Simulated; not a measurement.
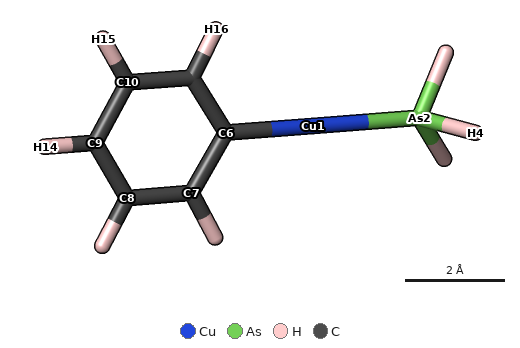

The starting structure (stick view, seen at a tilt; atoms are numbered from 1 in the order of the input). Sticks mark near contacts. Bond lengths as drawn: As–Cu 2.29 Å, As–H 1.51 Å, C–C 1.40 to 1.41 Å, C–Cu 1.89 Å and C–H 1.09 to 1.10 Å.

# Geometry relaxation, with input and output: C6H8AsCu (charge +1) (part 1 of 2)

C6H8AsCu (Cu(AsH3)Ph), charge +1, multiplicity 2, computed with UKS r2SCAN-D4/def2-SVP.

The geometry: r2SCAN-D4/def2-SVP start. Figures and captions count atoms from 1; the log counts them from 0 in places.

## Log
```
Functional definition: r2SCAN
  name "r2SCAN"
  cite "Furness, Kaplan, Ning, Perdew & Sun, J. Phys. Chem. Lett. 11, 8208 (2020) doi:10.1021/acs.jpclett.0c02405"
  cite "Furness, Kaplan, Ning, Perdew & Sun, J. Phys. Chem. Lett. 11, 9248 (2020) doi:10.1021/acs.jpclett.0c03077"
  parent r2scan
  parameter k0 = 0.174
  parameter k1 = 0.065
  parameter a1 = 4.9479
  exchange = r2scan_x(k0 = k0, k1 = k1, a1 = a1)
  correlation = r2scan_c
these checks for a lower state are left out or cut short: stability, starts, cluster_reference, orbital_swaps, neighbouring_geometries, increment
2159 factors; their error is unknown
mean field evaluation 1: about -111776.1693 eV, gradient 7.1e1 eV
mean field evaluation 2: about -110701.7636 eV, gradient 4.4e2 eV
mean field evaluation 4: about -111354.0368 eV, gradient 3.1e2 eV
mean field evaluation 8: about -111803.6928 eV, gradient 4.8e0 eV
mean field evaluation 16: about -111804.1651 eV, gradient 7.6e-3 eV
mean field -111804.16511419 eV, -4108.7272843615 hartree, gradient 2.7e-6 eV, S^2 0.755027; 0 other end points of the search recorded, 0 dependent functions left out
the calculation of the forces begins
reference -111804.16513862 eV, -4108.7272852593 hartree; 53, 52 occupied and 134, 135 virtual orbitals, 2159 factors
relax step   1: F+E_penalty+E_count = -111804.27722456 eV  Δ(F+E_penalty+E_count) = +0.000e0 eV  max|allowed force component| = 1.579e0 eV/Å  Δτ_max = 0.0000 Å  (72 SCF iters, accepted)
these checks for a lower state are left out or cut short: stability, starts, cluster_reference, orbital_swaps, neighbouring_geometries, increment
2159 factors; their error is unknown
mean field -111804.38722635 eV, -4108.7354468327 hartree, gradient 2.3e-6 eV, S^2 0.757073; 0 other end points of the search recorded, 0 dependent functions left out
[... from here on the field's lines of each further geometry are left out, up to the last ...]
relax step   2: F+E_penalty+E_count = -111804.49936775 eV  Δ(F+E_penalty+E_count) = -2.221e-1 eV  max|allowed force component| = 8.398e-1 eV/Å  Δτ_max = 0.1935 Å  (41 SCF iters, accepted)
relax step   3: F+E_penalty+E_count = -111804.59368476 eV  Δ(F+E_penalty+E_count) = -9.432e-2 eV  max|allowed force component| = 4.255e-1 eV/Å  Δτ_max = 0.1524 Å  (34 SCF iters, accepted)
relax step   4: F+E_penalty+E_count = -111804.63855613 eV  Δ(F+E_penalty+E_count) = -4.487e-2 eV  max|allowed force component| = 4.685e-1 eV/Å  Δτ_max = 0.1951 Å  (33 SCF iters, accepted)
relax step   5: F+E_penalty+E_count = -111804.65431808 eV  Δ(F+E_penalty+E_count) = -1.576e-2 eV  max|allowed force component| = 3.776e-1 eV/Å  Δτ_max = 0.1856 Å  (32 SCF iters, accepted)
relax step   6: F+E_penalty+E_count = -111804.66820138 eV  Δ(F+E_penalty+E_count) = -1.388e-2 eV  max|allowed force component| = 1.227e-1 eV/Å  Δτ_max = 0.0561 Å  (30 SCF iters, accepted)
relax step   7: F+E_penalty+E_count = -111804.67578794 eV  Δ(F+E_penalty+E_count) = -7.587e-3 eV  max|allowed force component| = 9.791e-2 eV/Å  Δτ_max = 0.1229 Å  (31 SCF iters, accepted)
relax step   8: F+E_penalty+E_count = -111804.68308666 eV  Δ(F+E_penalty+E_count) = -7.299e-3 eV  max|allowed force component| = 2.204e-1 eV/Å  Δτ_max = 0.1951 Å  (33 SCF iters, accepted)
relax step   9: F+E_penalty+E_count = -111804.68899545 eV  Δ(F+E_penalty+E_count) = -5.909e-3 eV  max|allowed force component| = 1.361e-1 eV/Å  Δτ_max = 0.0552 Å  (27 SCF iters, accepted)
relax step  10: F+E_penalty+E_count = -111804.69504493 eV  Δ(F+E_penalty+E_count) = -6.049e-3 eV  max|allowed force component| = 3.813e-2 eV/Å  Δτ_max = 0.1078 Å  (30 SCF iters, accepted)
relax step  11: F+E_penalty+E_count = -111804.69512438 eV  Δ(F+E_penalty+E_count) = -7.944e-5 eV  max|allowed force component| = 3.843e-2 eV/Å  Δτ_max = 0.0075 Å  (21 SCF iters, accepted)
relax step  12: F+E_penalty+E_count = -111804.69808537 eV  Δ(F+E_penalty+E_count) = -2.961e-3 eV  max|allowed force component| = 6.916e-2 eV/Å  Δτ_max = 0.1370 Å  (27 SCF iters, accepted)
relax step  13: F+E_penalty+E_count = -111804.69929814 eV  Δ(F+E_penalty+E_count) = -1.213e-3 eV  max|allowed force component| = 7.603e-2 eV/Å  Δτ_max = 0.0567 Å  (28 SCF iters, accepted)
relax step  14: F+E_penalty+E_count = -111804.70115604 eV  Δ(F+E_penalty+E_count) = -1.858e-3 eV  max|allowed force component| = 1.023e-1 eV/Å  Δτ_max = 0.0779 Å  (28 SCF iters, accepted)
relax step  15: F+E_penalty+E_count = -111804.70311589 eV  Δ(F+E_penalty+E_count) = -1.960e-3 eV  max|allowed force component| = 1.746e-1 eV/Å  Δτ_max = 0.1444 Å  (30 SCF iters, accepted)
relax step  16: F+E_penalty+E_count = -111804.70425651 eV  Δ(F+E_penalty+E_count) = -1.141e-3 eV  max|allowed force component| = 1.698e-1 eV/Å  Δτ_max = 0.0562 Å  (27 SCF iters, accepted)
relax step  17: F+E_penalty+E_count = -111804.70587711 eV  Δ(F+E_penalty+E_count) = -1.621e-3 eV  max|allowed force component| = 1.185e-1 eV/Å  Δτ_max = 0.0485 Å  (27 SCF iters, accepted)
relax step  18: F+E_penalty+E_count = -111804.70836957 eV  Δ(F+E_penalty+E_count) = -2.492e-3 eV  max|allowed force component| = 8.357e-2 eV/Å  Δτ_max = 0.1008 Å  (30 SCF iters, accepted)
relax step  19: F+E_penalty+E_count = -111804.71040818 eV  Δ(F+E_penalty+E_count) = -2.039e-3 eV  max|allowed force component| = 1.410e-1 eV/Å  Δτ_max = 0.1457 Å  (31 SCF iters, accepted)
relax step  20: F+E_penalty+E_count = -111804.71162034 eV  Δ(F+E_penalty+E_count) = -1.212e-3 eV  max|allowed force component| = 1.383e-1 eV/Å  Δτ_max = 0.0912 Å  (27 SCF iters, accepted)
relax step  21: F+E_penalty+E_count = -111804.71373345 eV  Δ(F+E_penalty+E_count) = -2.113e-3 eV  max|allowed force component| = 1.053e-1 eV/Å  Δτ_max = 0.0465 Å  (26 SCF iters, accepted)
relax step  22: F+E_penalty+E_count = -111804.71683976 eV  Δ(F+E_penalty+E_count) = -3.106e-3 eV  max|allowed force component| = 8.419e-2 eV/Å  Δτ_max = 0.1188 Å  (31 SCF iters, accepted)
relax step  23: F+E_penalty+E_count = -111804.71904882 eV  Δ(F+E_penalty+E_count) = -2.209e-3 eV  max|allowed force component| = 1.572e-1 eV/Å  Δτ_max = 0.1954 Å  (31 SCF iters, accepted)
relax step  24: F+E_penalty+E_count = -111804.72063186 eV  Δ(F+E_penalty+E_count) = -1.583e-3 eV  max|allowed force component| = 1.006e-1 eV/Å  Δτ_max = 0.0424 Å  (27 SCF iters, accepted)
relax step  25: F+E_penalty+E_count = -111804.72170990 eV  Δ(F+E_penalty+E_count) = -1.078e-3 eV  max|allowed force component| = 5.107e-2 eV/Å  Δτ_max = 0.0316 Å  (28 SCF iters, accepted)
relax step  26: F+E_penalty+E_count = -111804.72259009 eV  Δ(F+E_penalty+E_count) = -8.802e-4 eV  max|allowed force component| = 3.397e-2 eV/Å  Δτ_max = 0.0669 Å  (26 SCF iters, accepted)
relax step  27: F+E_penalty+E_count = -111804.72307840 eV  Δ(F+E_penalty+E_count) = -4.883e-4 eV  max|allowed force component| = 3.899e-2 eV/Å  Δτ_max = 0.1041 Å  (27 SCF iters, accepted)
relax step  28: F+E_penalty+E_count = -111804.72334133 eV  Δ(F+E_penalty+E_count) = -2.629e-4 eV  max|allowed force component| = 2.706e-2 eV/Å  Δτ_max = 0.0280 Å  (27 SCF iters, accepted)
relax step  29: F+E_penalty+E_count = -111804.72346869 eV  Δ(F+E_penalty+E_count) = -1.274e-4 eV  max|allowed force component| = 1.009e-2 eV/Å  Δτ_max = 0.0296 Å  (27 SCF iters, accepted)
the calculation of the forces begins
reference -111804.59936560 eV, -4108.7432428064 hartree; 53, 52 occupied and 134, 135 virtual orbitals, 2159 factors
relax step  30: F+E_penalty+E_count = -111804.72354082 eV  Δ(F+E_penalty+E_count) = -7.213e-5 eV  max|allowed force component| = 8.328e-3 eV/Å  Δτ_max = 0.0394 Å  (25 SCF iters, accepted)
these checks for a lower state are left out or cut short: stability, starts, cluster_reference, orbital_swaps, neighbouring_geometries, increment
2159 factors; their error is unknown
mean field -111804.59929434 eV, -4108.7432401877 hartree, gradient 3.1e-6 eV, S^2 0.758515; 0 other end points of the search recorded, 0 dependent functions left out
the calculation of the forces begins
reference -111804.59931656 eV, -4108.7432410043 hartree; 53, 52 occupied and 134, 135 virtual orbitals, 2159 factors
relax step  31: F+E_penalty+E_count = -111804.72358085 eV  Δ(F+E_penalty+E_count) = -4.003e-5 eV  max|allowed force component| = 9.732e-3 eV/Å  Δτ_max = 0.0264 Å  (27 SCF iters, accepted)
```

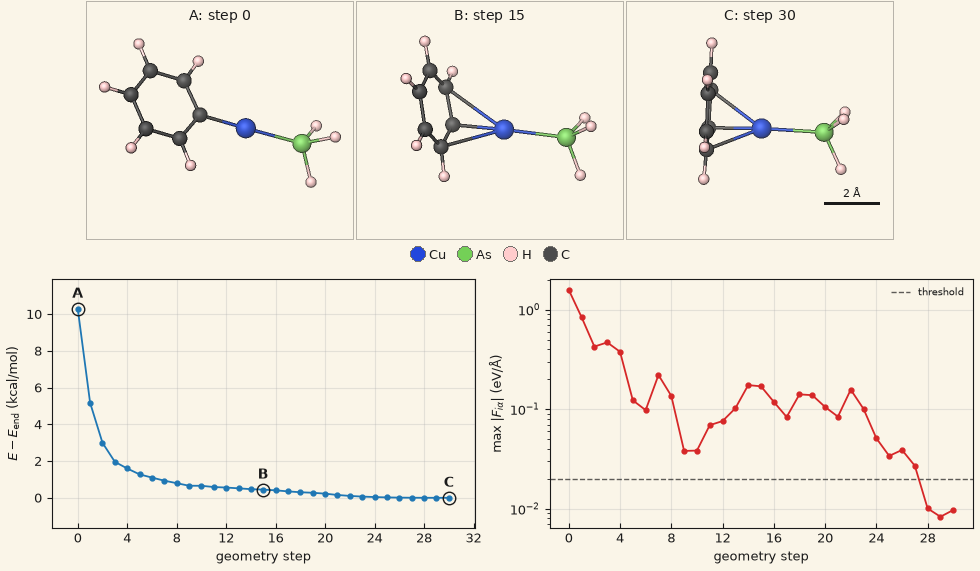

Frames of the relaxation (ball-and-stick view, seen at a tilt) above the curves, on which the letters mark them (the first geometry is step 0 here and step 1 in the log).

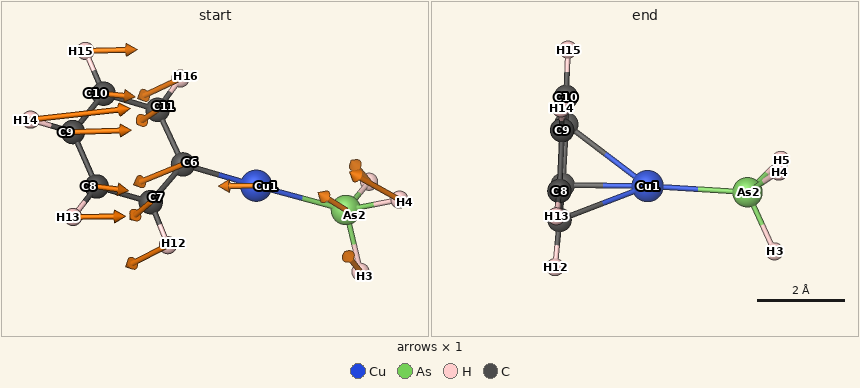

Before (left) and after (right) the relaxation, at one scale (ball-and-stick view, seen at a tilt). The orange arrows give the displacements, at true length. The energy falls by 10.3 kcal/mol in 30 geometry steps. Largest force component: 1.6 eV/Å at the start, 0.0097 eV/Å at the end. The atom that moves furthest after the best rigid fit is H14 (2.47 Å). By element the largest moves are H 2.47 Å, C 1.66 Å, As 1.04 Å, Cu 0.90 Å. Among the contacts that change: Cu1–C11 2.899 → 2.362 Å, Cu1–C6 1.892 → 1.969 Å, Cu1–As2 2.290 → 2.306 Å, C6–C11 1.413 → 1.400 Å. Among the angles that change: Cu1–C6–C7 121.9° → 87.1°, C7–C6–C11 116.2° → 124.8°, C6–C11–C10 122.1° → 116.8°. (Atoms are counted from 1 in the order of the input.)

```
Total energy: -111804.72360307 eV, -4108.7478084493 hartree
Atom 0 at     0.033424    -0.558272     1.004002 Å, force    -0.000104     0.003584    -0.000229 eV/Å
Atom 1 at    -0.057634     0.444334     3.078505 Å, force    -0.003288     0.002787     0.000964 eV/Å
Atom 2 at    -1.135559    -0.004336     4.024316 Å, force     0.001178    -0.005141     0.001069 eV/Å
Atom 3 at    -0.265393     1.931104     3.144991 Å, force     0.003115     0.002815    -0.001911 eV/Å
Atom 4 at     1.141653     0.313516     3.974341 Å, force    -0.000674    -0.000735     0.001671 eV/Å
Atom 5 at     0.126829    -1.600888    -0.663438 Å, force    -0.001611     0.009130    -0.009732 eV/Å
Atom 6 at    -1.152127    -1.113155    -0.957523 Å, force     0.007128    -0.009497     0.004739 eV/Å
Atom 7 at    -1.221710     0.146648    -1.593546 Å, force     0.003310     0.005508    -0.002219 eV/Å
Atom 8 at    -0.048906     0.846418    -1.906180 Å, force    -0.000649    -0.006838     0.007096 eV/Å
Atom 9 at     1.211040     0.329675    -1.576910 Å, force    -0.002196     0.002766    -0.003491 eV/Å
Atom 10 at     1.322131    -0.926944    -0.940624 Å, force    -0.006208    -0.007293     0.005501 eV/Å
Atom 11 at    -2.057065    -1.696202    -0.756907 Å, force    -0.000116     0.001773    -0.000315 eV/Å
Atom 12 at    -2.199571     0.560774    -1.857495 Å, force    -0.001360    -0.000877    -0.000925 eV/Å
Atom 13 at    -0.117850     1.809494    -2.418957 Å, force    -0.000212     0.001632    -0.001919 eV/Å
Atom 14 at     2.119437     0.885654    -1.828163 Å, force     0.000874    -0.000657    -0.000034 eV/Å
Atom 15 at     2.301290    -1.367818    -0.726422 Å, force     0.000814     0.001042    -0.000265 eV/Å
Dipole moment:    -0.022040     0.279553     0.116007 e Å
Checks for a lower state left out: stability, starts, cluster_reference, orbital_swaps, neighbouring_geometries, increment
```

Time and hardware: the r2SCAN-D4/def2-SVP relaxation behind this (16 atoms in its input) took 2.6 min on one NVIDIA H100 GPU, with 2 threads of AMD EPYC 7R13. Command: `dft run in.yaml --threads 2 --pin off --events-out ev --progress --plain --max-ram 32768MiB --backend cuda --devices 0, --max-vram 18GiB`. The host and GPU were shared, so the time is rough. The program was a development build.
